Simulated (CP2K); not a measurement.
# wB97X/cc-pVDZ run of C3H6O (acetone)

Aim: the energy change on altering one bond length of C3H6O (acetone) at wB97X/cc-pVDZ, from 2 runs. 

The results are computed with CP2K 2026.2.

**Measured values to compare with.**

From NIST CCCBDB, for the gas: dipole moment 2.88 D.

The results are compared with them further down.

## 1. The structure to begin with

The species is C3H6O (10 atoms), meant as a singlet with charge 0. SMILES: `CC(C)=O`. Geometry: relaxed at PBE0-D4/def2-TZVP.

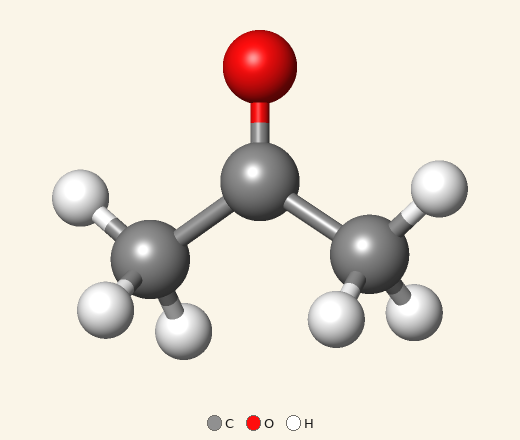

Viewed from a chosen angle; carbon grey, oxygen red, hydrogen white.

## 2. The energy at wB97X/cc-pVDZ

The input, run.inp:

```
&GLOBAL
   PROJECT_NAME run
   RUN_TYPE ENERGY
   PRINT_LEVEL MEDIUM
&END GLOBAL
&FORCE_EVAL
   METHOD QS
   &DFT
      BASIS_SET_FILE_NAME ./cc_pvdz.basis
      POTENTIAL_FILE_NAME POTENTIAL
      &QS
         METHOD GAPW
         EPS_DEFAULT 1.0E-10
      &END QS
      ! plane-wave cutoff in Ry
      &MGRID
         CUTOFF 280
         REL_CUTOFF 50
         NGRIDS 4
      &END MGRID
      ! cluster boundary conditions
      &POISSON
         PERIODIC NONE
         POISSON_SOLVER MULTIPOLE
      &END POISSON
      &SCF
         SCF_GUESS ATOMIC
         EPS_SCF 1.0E-07
         MAX_SCF 100
         ADDED_MOS 10
         &DIAGONALIZATION
            ALGORITHM STANDARD
         &END DIAGONALIZATION
         &MIXING
            METHOD DIRECT_P_MIXING
            ALPHA 0.4
         &END MIXING
      &END SCF
      ! functional
      &XC
         &XC_FUNCTIONAL
            &HYB_GGA_XC_WB97X
            &END HYB_GGA_XC_WB97X
         &END XC_FUNCTIONAL
         ! exact exchange
         &HF
            FRACTION 1.0
            &SCREENING
               EPS_SCHWARZ 1.0E-10
            &END SCREENING
            &INTERACTION_POTENTIAL
               POTENTIAL_TYPE MIX_CL
               SCALE_COULOMB 0.157706
               SCALE_LONGRANGE 0.842294
               OMEGA 0.3
            &END INTERACTION_POTENTIAL
            &MEMORY
               MAX_MEMORY 1050
            &END MEMORY
         &END HF
      &END XC
      &PRINT
         &MOMENTS
            PERIODIC F
            REFERENCE COM
            MAX_MOMENT 1
         &END MOMENTS
         &MO ON
            ENERGIES T
            OCCUPATION_NUMBERS T
            NDIGITS 6
            &EACH
               QS_SCF 0
            &END EACH
            ADD_LAST NUMERIC
         &END MO
         &LOWDIN ON
         &END LOWDIN
         &HIRSHFELD OFF
         &END HIRSHFELD
      &END PRINT
   &END DFT
   ! atoms, cell and kinds
   &SUBSYS
      &CELL
         ABC 10.1 10.2 10.2
         PERIODIC NONE
      &END CELL
      &COORD
         C     -0.763500     0.843700    -0.605500
         C      0.498000     0.046700    -0.400600
         C      0.525100    -0.866200     0.797100
         O      1.435000     0.134800    -1.154100
         H     -1.637300     0.186500    -0.611300
         H     -0.898500     1.540800     0.227000
         H     -0.707800     1.399400    -1.539600
         H     -0.233900    -1.646100     0.683600
         H      1.506700    -1.325600     0.895800
         H      0.276100    -0.314000     1.707400
      &END COORD
      &TOPOLOGY
         &CENTER_COORDINATES
         &END CENTER_COORDINATES
      &END TOPOLOGY
      &KIND C
         BASIS_SET cc-pVDZ
         POTENTIAL ALL
         LEBEDEV_GRID 194
         RADIAL_GRID 100
      &END KIND
      &KIND O
         BASIS_SET cc-pVDZ
         POTENTIAL ALL
         LEBEDEV_GRID 194
         RADIAL_GRID 100
      &END KIND
      &KIND H
         BASIS_SET cc-pVDZ
         POTENTIAL ALL
         LEBEDEV_GRID 194
         RADIAL_GRID 100
      &END KIND
   &END SUBSYS
&END FORCE_EVAL
```

The run is started by

```bash
OMP_NUM_THREADS=1 cp2k.psmp -i run.inp > run.out 2>&1
```

Log:

```text
CP2K| version string:                                       CP2K version 2026.2
[...]
 GLOBAL| Method name                                                        CP2K
[...]
 GLOBAL| Run type                                                         ENERGY
[...]
 DFT| Spin restricted Kohn-Sham (RKS) calculation                            RKS
 DFT| Multiplicity                                                             1
[...]
 DFT| Charge                                                                   0
[...]
 FUNCTIONAL| HYB_GGA_XC_WB97X:
[...]
 QS| Method:                                                                GAPW
[...]
 QS| Density cutoff [a.u.]:                                                140.0
[...]
 QS| Relative density cutoff [a.u.]:                                        25.0
[...]
                             - Atoms:                                         10
[...]
                             - Spherical basis functions:                     86
[...]
 Number of electrons:                                                         32
[...]
     1 P_Mix/Diag. 0.40E+00    5.1     0.81056684      -194.1261626662 -1.94E+02
[...]
    18 DIIS/Diag.  0.39E-07    1.1     0.00000004      -193.1134488720  1.42E-13
  *** SCF run converged in    18 steps ***
[...]
  Overlap energy of the core charge distribution:               0.00000733618594
  Self energy of the core charge distribution:               -168.71120383823850
  Core Hamiltonian energy:                                    -25.39419431662004
  Hartree energy:                                              59.99266247224654
  Exchange-correlation energy:                                 -6.52523182519013
  Hartree-Fock Exchange energy:                                -8.31176635440753
[...]
                     Mulliken Population Analysis
 #  Atom  Element  Kind  Atomic population                           Net charge
       1     C        1          6.036969                             -0.036969
       2     C        1          6.039118                             -0.039118
       3     C        1          6.036755                             -0.036755
       4     O        2          8.190277                             -0.190277
       5     H        3          0.952662                              0.047338
       6     H        3          0.946245                              0.053755
       7     H        3          0.949449                              0.050551
       8     H        3          0.946228                              0.053772
       9     H        3          0.949491                              0.050509
      10     H        3          0.952806                              0.047194
 # Total charge                             32.000000                 -0.000000
[...]
  Dipole moment [Debye]
    X= -0.2169814E+01 Y= -0.2027911E+00 Z=  0.1744777E+01  Total=      2.7916776
 ENERGY| Total FORCE_EVAL ( QS ) energy [hartree]           -193.113448872017045
[...]
```

It took 25 s on 1 thread of Arm Neoverse V1, shared host; peak memory 0.64 GiB.

## 3. The distorted shape, same level

The input, calc.inp:

```
&GLOBAL
  PROJECT_NAME calc
  RUN_TYPE ENERGY
  PRINT_LEVEL MEDIUM
&END GLOBAL

&FORCE_EVAL
  METHOD QUICKSTEP
  &DFT
    BASIS_SET_FILE_NAME ./cc_pvdz.basis
    POTENTIAL_FILE_NAME POTENTIAL
    CHARGE 0
    MULTIPLICITY 1
    &QS
      METHOD GAPW
      EPS_DEFAULT 1.0E-10
    &END QS
    &MGRID
      CUTOFF 280
      REL_CUTOFF 50
      NGRIDS 4
    &END MGRID
    &POISSON
      PERIODIC NONE
      POISSON_SOLVER MULTIPOLE
    &END POISSON
    &SCF
      SCF_GUESS ATOMIC
      EPS_SCF 1.0E-07
      MAX_SCF 80
      ADDED_MOS 3
      &DIAGONALIZATION
        ALGORITHM STANDARD
      &END DIAGONALIZATION
      &MIXING
        METHOD DIRECT_P_MIXING
        ALPHA 0.4
      &END MIXING
    &END SCF
    &XC
      &XC_FUNCTIONAL
        &HYB_GGA_XC_WB97X
        &END HYB_GGA_XC_WB97X
      &END XC_FUNCTIONAL
      &HF
        FRACTION 1.0
        &SCREENING
          EPS_SCHWARZ 1.0E-10
          SCREEN_ON_INITIAL_P F
        &END SCREENING
        &INTERACTION_POTENTIAL
          POTENTIAL_TYPE MIX_CL
          SCALE_COULOMB 0.157706
          SCALE_LONGRANGE 0.842294
          OMEGA 0.3
        &END INTERACTION_POTENTIAL
        &MEMORY
          MAX_MEMORY 1050
        &END MEMORY
      &END HF
    &END XC
    &PRINT
      &MOMENTS
        PERIODIC F
        REFERENCE COM
        MAX_MOMENT 1
      &END MOMENTS
      &MO ON
        ENERGIES T
        OCCUPATION_NUMBERS T
        NDIGITS 6
        &EACH
          QS_SCF 0
        &END EACH
        ADD_LAST NUMERIC
      &END MO
      &LOWDIN ON
      &END LOWDIN
      &HIRSHFELD OFF
      &END HIRSHFELD
    &END PRINT
  &END DFT
  &SUBSYS
    &CELL
      ABC [angstrom] 10.5 10.4 10.3
      PERIODIC NONE
    &END CELL
    &COORD
      C      4.362588     6.215892     4.429867
      C      6.002512     5.179808     4.696233
      C      6.029612     4.266908     5.893933
      O      6.939512     5.267908     3.942733
      H      3.488788     5.558692     4.424067
      H      4.227588     6.912992     5.262367
      H      4.418288     6.771592     3.495767
      H      5.270612     3.487008     5.780433
      H      7.011212     3.807508     5.992633
      H      5.780612     4.819108     6.804233
    &END COORD
    &KIND C
      BASIS_SET cc-pVDZ
      POTENTIAL ALL
      LEBEDEV_GRID 194
      RADIAL_GRID 100
    &END KIND
    &KIND O
      BASIS_SET cc-pVDZ
      POTENTIAL ALL
      LEBEDEV_GRID 194
      RADIAL_GRID 100
    &END KIND
    &KIND H
      BASIS_SET cc-pVDZ
      POTENTIAL ALL
      LEBEDEV_GRID 194
      RADIAL_GRID 100
    &END KIND
  &END SUBSYS
&END FORCE_EVAL
```

The run is started by

```bash
OMP_NUM_THREADS=1 cp2k.psmp -i calc.inp -o calc.out
```

Log (excerpt; [...] marks lines left out):

```text
CP2K| version string:                                       CP2K version 2026.2
[...]
 GLOBAL| Method name                                                        CP2K
[...]
 GLOBAL| Run type                                                         ENERGY
[...]
 DFT| Spin restricted Kohn-Sham (RKS) calculation                            RKS
 DFT| Multiplicity                                                             1
[...]
 DFT| Charge                                                                   0
[...]
 FUNCTIONAL| HYB_GGA_XC_WB97X:
[...]
 QS| Method:                                                                GAPW
[...]
 QS| Density cutoff [a.u.]:                                                140.0
[...]
 QS| Relative density cutoff [a.u.]:                                        25.0
[...]
                             - Atoms:                                         10
[...]
                             - Spherical basis functions:                     86
[...]
 Number of electrons:                                                         32
[...]
     1 P_Mix/Diag. 0.40E+00    4.9     0.80598449      -193.6697979885 -1.94E+02
[...]
    18 DIIS/Diag.  0.70E-07    1.1     0.00000010      -193.0630074307 -2.56E-13
  *** SCF run converged in    18 steps ***
[...]
  Overlap energy of the core charge distribution:               0.00000723568742
  Self energy of the core charge distribution:               -168.71120383823850
  Core Hamiltonian energy:                                    -25.79829462429070
  Hartree energy:                                              60.36554317163931
  Exchange-correlation energy:                                 -6.41640746176492
  Hartree-Fock Exchange energy:                                -8.27405157064787
[...]
                     Mulliken Population Analysis
 #  Atom  Element  Kind  Atomic population                           Net charge
       1     C        1          6.176912                             -0.176912
       2     C        1          5.976324                              0.023676
       3     C        1          6.018561                             -0.018561
       4     O        2          8.161953                             -0.161953
[...]
  Dipole moment [Debye]
    X= -0.1566904E+01 Y= -0.6134177E+00 Z=  0.1866068E+01  Total=      2.5127034
 ENERGY| Total FORCE_EVAL ( QS ) energy [hartree]           -193.063007430666488
[...]
```

Wall time 25 s (1 thread of Arm Neoverse V1, shared host); peak memory 0.64 GiB.

## 4. Results

At wB97X/cc-pVDZ:

| quantity | value |
| --- | --- |
| first shape: total energy | -193.11345 Eh |
| first shape: dipole moment | 2.79 D |
| first shape: HOMO energy | -9.40 eV |
| first shape: LUMO energy | 2.34 eV |
| first shape: HOMO–LUMO gap | 11.74 eV |
| distorted shape: total energy | -193.06301 Eh |
| distorted shape: dipole moment | 2.51 D |
| distorted shape: HOMO energy | -9.19 eV |
| distorted shape: LUMO energy | 2.18 eV |
| distorted shape: HOMO–LUMO gap | 11.37 eV |
| energy change with the C1–C2 bond stretched from 1.506 to 1.958 Å | 1.373 eV |

What this shows: With the C1–C2 bond stretched from 1.506 to 1.958 Å the energy rises by 1.37 eV (32 kcal/mol). The first shape isn't relaxed at this level, so the change isn't measured from a minimum. Experiment gives 2.88 D for the dipole moment (NIST CCCBDB), so the computed value is 0.09 D (3 %) too low.
